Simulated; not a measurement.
NbN: single-point calculation

The run: single-point calculation of NbN (2 atoms in the cell). Method and program: DFT, PBE, plane waves, PAW, spin-polarised.

The structure derives from an entry of the Crystallography Open Database. Figures and captions count atoms from 1; the log counts them from 0 in places.

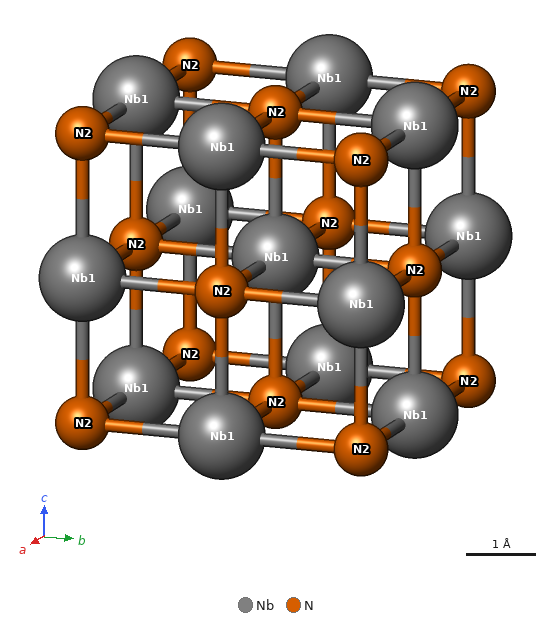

Fig. 1: The input geometry (ball-and-stick view of the cell 4 times as large as that of the calculation, set on its symmetry axes, seen slightly off an axis; atoms are numbered from 1 in the order of the input). An atom can appear more than once, as a periodic image. Near neighbours in the periodic cell (some may lie outside the picture): Nb has 6 N at 2.19 Å; N has 6 Nb at 2.19 Å.

### Input file
```yaml
crystal:
  lattice:
    - [0.0, 2.1945007279, 2.1945007279]
    - [2.1945007279, 0.0, 2.1945007279]
    - [2.1945007279, 2.1945007279, 0.0]
  atoms:
    - { symbol: Nb, position: [0.5, 0.5, 0.5], spin: 2.0 }
    - { symbol: "N", position: [0.0, 0.0, 0.0] }
basis:
  ecutwfc: 420
  ecutrho_ratio: 4
  xc_grid: 1
kpoints:
  mp_grid: { grid: [10, 10, 10] }
hamiltonian:
  xc: pbe
scf:
  occupations: { method: gaussian, width: 0.05 }
output:
  forces: true
  stress: true
magnetization:
  spin_polarized: true
```

Command:
```bash
dft run input.yaml --threads 4 --pin off --max-ram 8192MiB --backend cpu --events-out ev --progress --plain --runs-dir out
```

### The program's output
```
Engine: dft, aarch64-unknown-linux-gnu
Pseudopotentials: kind: paw
Pseudopotential: Nb, paw, valence charge 13, recommended cutoff 420 eV (normal), Nb.paw
Pseudopotential: N, paw, valence charge 5, recommended cutoff 420 eV (normal), N.paw
Functional definition: PBE
  parameter kappa = 0.804
  parameter beta = 0.06672455060314922
  exchange = pbe_x(kappa = kappa, mu = beta*pi^2/3)
  correlation = pbe_c(beta = beta)
Crystal: 2 atoms, lattice volume = 21.137 Å³
Basis set: ecut = 420 eV, 411 PW (Γ)
Bands: 14, of which v1, the nominal top of the filled ones, is band 9 counted from 1 (8 counted from 0)
Symmetry: 48 space group operations
Space group: Fm-3m (ITA 225), of the structure as read, at distance tolerance 2.8e-5 Å
Magnetic group: BNS 225.116 (UNI 1618), of the structure as read, at distance tolerance 2.8e-5 Å
k-points: 47 of 1000
Non-local potential: Nb, projectors of the file, l = 0: 3, l = 1: 2, l = 2: 2, l = 3: 1
Non-local potential: N, projectors of the file, l = 0: 2, l = 1: 2, l = 2: 1
PAW form: soft (Blöchl's): semilocal exchange-correlation on the pseudo side does not see the compensation charge
PAW one-centre angular grid: Nb, 590 points (default); XC on 64 Gauss nodes
PAW one-centre angular grid: N, 110 points (default); XC on 64 Gauss nodes
Initial density: superposition of atomic densities (chi_scale 0.1, normalization cell, long waves kept (reshape's long-wave potential 0.00 eV rms))
Starting moments: Σ|m| = 2 μB on 1 of 2 sites
Initial wavefunctions: pseudopotential atomic-orbital guess
Functional: x = pbe(κ = 0.804, μ = 0.2195149727645171), c = pbe(β = 0.06672455060314922)
SCF iter   1: F=—  HF=-4938.946542 eV  |F-HF|=—  |Δ(HF+E_count)|=         —  Δρ=8.78e-2 (↑8.78e-2 ↓5.66e-2)  dr2=2.58e0  dr2_m=6.16e-1  M=0.158 μB ∫|m|=0.221 μB  β_m=0.30  ethr=3.10e-3  ⟨swp⟩=5.1  Hψ=6456  notcnv=0
Mixer restart at iter 1: flushing history
preconditioner: auto → none  [insulator: Δε(μ)=0.073 eV  Ē_g=20.533 eV  σ=0.050 eV  W_gap=0.67  n_scr=8 (ndim 8)  ℏωp=32.3 eV  f_vac=0.000  D(μ)=0.73/eV (n_scr^D=8)  ε∞_Penn≈3.5]
SCF iter   2: F=—  HF=-4938.311192 eV  |F-HF|=—  |Δ(HF+E_count)|=   6.35e-1  Δρ=4.74e-2 (↑4.74e-2 ↓3.93e-2)  dr2=1.39e-1  dr2_m=2.93e-1  M=0.172 μB ∫|m|=0.210 μB  β_m=0.34  ethr=3.10e-3  ⟨swp⟩=2.6  Hψ=2961  notcnv=0  defer=83
SCF iter   3: F=—  HF=-4938.229663 eV  |F-HF|=—  |Δ(HF+E_count)|=   8.15e-2  Δρ=2.78e-2 (↑2.78e-2 ↓2.40e-2)  dr2=4.17e-2  dr2_m=1.07e-1  M=0.164 μB ∫|m|=0.184 μB  β_m=0.54  ethr=7.74e-4  ⟨swp⟩=2.0  Hψ=2058  notcnv=0  defer=81
SCF iter   4: F=—  HF=-4938.202304 eV  |F-HF|=—  |Δ(HF+E_count)|=   2.74e-2  Δρ=3.25e-3 (↑2.74e-3 ↓3.25e-3)  dr2=2.29e-4  dr2_m=1.68e-3  M=0.096 μB ∫|m|=0.096 μB  β_m=0.63  ethr=2.32e-4  ⟨swp⟩=2.5  Hψ=2307  notcnv=0  defer=81
SCF iter   5: F=—  HF=-4938.203221 eV  |F-HF|=—  |Δ(HF+E_count)|=   9.16e-4  Δρ=1.35e-3 (↑1.31e-3 ↓1.35e-3)  dr2=4.36e-5  dr2_m=3.14e-4  M=0.053 μB ∫|m|=0.053 μB  β_m=0.82  ethr=1.27e-6  ⟨swp⟩=2.2  Hψ=2150  notcnv=0  defer=81
SCF iter   6: F=—  HF=-4938.203465 eV  |F-HF|=—  |Δ(HF+E_count)|=   2.44e-4  Δρ=3.14e-4 (↑2.86e-4 ↓3.14e-4)  dr2=2.10e-6  dr2_m=1.61e-5  M=0.009 μB ∫|m|=0.009 μB  β_m=0.91  ethr=2.42e-7  ⟨swp⟩=2.0  Hψ=2188  notcnv=0  defer=81
SCF iter   7: F=—  HF=-4938.203473 eV  |F-HF|=—  |Δ(HF+E_count)|=   8.25e-6  Δρ=1.27e-4 (↑1.27e-4 ↓9.27e-5)  dr2=1.20e-6  dr2_m=2.08e-6  M=0.002 μB ∫|m|=0.002 μB  β_m=0.95  ethr=1.17e-8  ⟨swp⟩=2.0  Hψ=2188  notcnv=0  defer=81
SCF iter   8: F=—  HF=-4938.203474 eV  |F-HF|=—  |Δ(HF+E_count)|=   9.62e-7  Δρ=3.70e-5 (↑3.70e-5 ↓3.66e-5)  dr2=2.85e-8  dr2_m=2.53e-7  M=0.001 μB ∫|m|=0.001 μB  β_m=0.98  ethr=6.68e-9  ⟨swp⟩=2.0  Hψ=2186  notcnv=0  defer=81
SCF iter   9: F=—  HF=-4938.203474 eV  |F-HF|=—  |Δ(HF+E_count)|=   1.55e-7  Δρ=3.62e-6 (↑3.62e-6 ↓3.07e-6)  dr2=2.48e-9  dr2_m=1.54e-9  M=0.000 μB ∫|m|=0.000 μB  β_m=0.99  ethr=1.58e-10  ⟨swp⟩=2.0  Hψ=2188  notcnv=0  defer=81
SCF iter  10: F=—  HF=-4938.203474 eV  |F-HF|=—  |Δ(HF+E_count)|=  1.02e-10  Δρ=1.08e-6 (↑1.08e-6 ↓1.06e-6)  dr2=5.92e-10  dr2_m=8.46e-11  M=0.000 μB ∫|m|=0.000 μB  β_m=0.84  ethr=1.38e-11  ⟨swp⟩=2.0  Hψ=1796  notcnv=0  defer=81
SCF iter  11: F=-4938.203474 eV  HF=-4938.203474 eV  |F-HF|=8.19e-12  |Δ(HF+E_count)|=  8.55e-11  Δρ=1.68e-7 (↑1.68e-7 ↓1.67e-7)  dr2=1.20e-11  dr2_m=2.76e-12  M=0.000 μB ∫|m|=0.000 μB  ethr=3.29e-12  ⟨swp⟩=1.0  Hψ=3398  notcnv=0
SCF 1 converged in 11 iterations: F = -4938.203474 eV  dr2 = 1.20e-11
  greatest PAW one-centre occupation: 0.998 electrons in one spin orbital (limit 2), on the Nb atom at site 0 (counted from 0), in its partial waves of l = 0
```

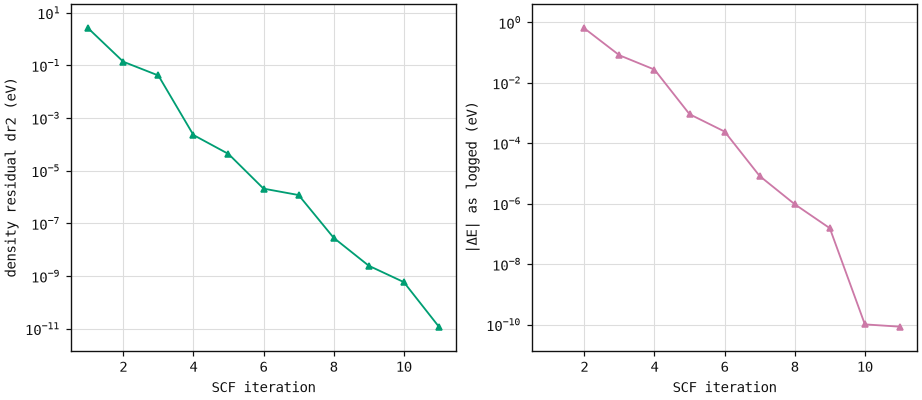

Fig. 2: Convergence of the self-consistent field: density residual dr2 and size of the energy change against the SCF iteration. The residual falls at every step.

```
WARN: the starting moments were not kept: the SCF closed with an absolute magnetisation of 5.8e-6 μB, where they sum to 2 μB in size (1 site). That is at most 0.1 of that sum. Measured as dr2_m measures the in/out step, that magnetisation stands 6.6e-12 eV from none, at or under the dr2_threshold of 1.0e-7 eV: it is no larger than a step whose dr2_m would equal this threshold. The system may hold no moment; this SCF shows only that its start led to no more than that. To try another start: raise the starting moments (crystal.atoms[].spin, magnetization.per_species, magnetization.initial_magnetization, or on a non-collinear deck that types none of these the spinor_matrix: blocks that start its atoms; where the total moment is fixed, keep their sum and leave initial_magnetization as it is; typed ones take the place of any that the run laid by itself, positive ones on a crystal's lanthanoids without a Hubbard term where scf.initial_density.shell_occupations: [] is typed) or, if the notice of its spin-set hold's release reads "site moments contracting" or "site moments show no strong build", lengthen the hold (scf.mixing.spin_hold: { on: { confirm: 4 } }). Each may lead to a state that holds a moment. A second SCF, from the converged charge density, with the starting moments and any scf.initial_density.shell_occupations laid on it anew, would have followed, and was not run: the deck does not ask for one (magnetization.retry_lost_moments is false, the default). To let it run, set magnetization.retry_lost_moments: true and run the deck again, where that key's refused combinations let it; where memory then withholds it, that run's warning says so.
SCF converged after 11 iterations
Magnetization: 0.0000 μB (9.0000 up, 9.0000 down)
Absolute magnetization: 0.0000 μB (∫|ρ↑−ρ↓|, with the PAW one-centre terms)
Spin contamination: 0.0000 ħ² per cell (⟨S²⟩ above its minimum at these occupations)
Per-site moments (μB) at R_I (Å): [(2.8776295200594047e-6, 0.9052315502587499), (5.381676506518338e-7, 0.9052315502587499)]
Free energy (F): -4938.203474 eV
Harris-Foulkes:  -4938.203474 eV  (|F-HF|=8.19e-12)
Internal energy: -4938.200627 eV  (E = F + TS)
E sigma→0 (E₀):  -4938.202051 eV
Entropy (-TS):   -0.002847 eV (-1.423 meV/atom)
Fermi energy:    20.688055 eV
--- Per-component energies (eV) ---
  E_band       = -8.789745
  E_kinetic    = 529.290544
  E_local      = -720.273599  (includes V_loc(G=0)·N_el)
  E_nonlocal   = 163.813056
  E_hartree    = 218.066276
  E_xc         = -237.485780
  E_vxc        = -291.956771  (∫ρ·V_xc dr)
  E_paw        = -3200.123394  (= ΣΔE_a)
  E_vpaw       = -125.795630  (= ΣTr[D̂ρ^β])
  E_aug_tail   = 0.000100  (compensation charges beyond the density's cutoff)
  E_ewald      = -1691.487830
  E_smearing   = -0.002847  (= −TS)
  E_closure    = 0.000000  (closes the sum)
  Σ components = -4938.203474   (vs F -4938.203474, Δ=0.00e0)
--- Forces (eV/Å), atoms counted from 1 ---
  atom   1  Nb     0.00000000    -0.00000000     0.00000000
  atom   2  N     -0.00000000     0.00000000    -0.00000000
  max |Σ_I F_I| component: 3.79e-29 eV/Å
--- Stress (GPa, compression-positive) ---
        7.098550      -0.000000       0.000000
        0.000000       7.098550      -0.000000
        0.000000      -0.000000       7.098550
  P = ⅓ Tr σ = 7.0986 GPa (70.986 kbar)
```

### Summary

| quantity | value |
| --- | --- |
| outcome | converged |
| space group (tolerance 0.01 Å) | Fm-3m (225) |
| electrons treated | 18 |
| free energy | −4938.2035 eV |
| Fermi energy | 20.688 eV |
| net moment of the cell | 0.00 μB |
| integrated absolute moment | 0.00 μB |
| pressure | 7.10 GPa |
| largest force (length of the vector) | under 0.001 eV/Å |
| hardware | 4 threads of Arm Neoverse V1, 24 GiB of memory available, shared host |
| wall time | 1 s (CPU time 3 s) |
| peak memory | 0.28 GiB |

### Notes

Settings chosen away from the usual ones: basis.xc_grid = 1. Warnings of the run: some starting moments were not kept. The cell is under a pressure of 7.1 GPa at this level, so it is not at its equilibrium volume.
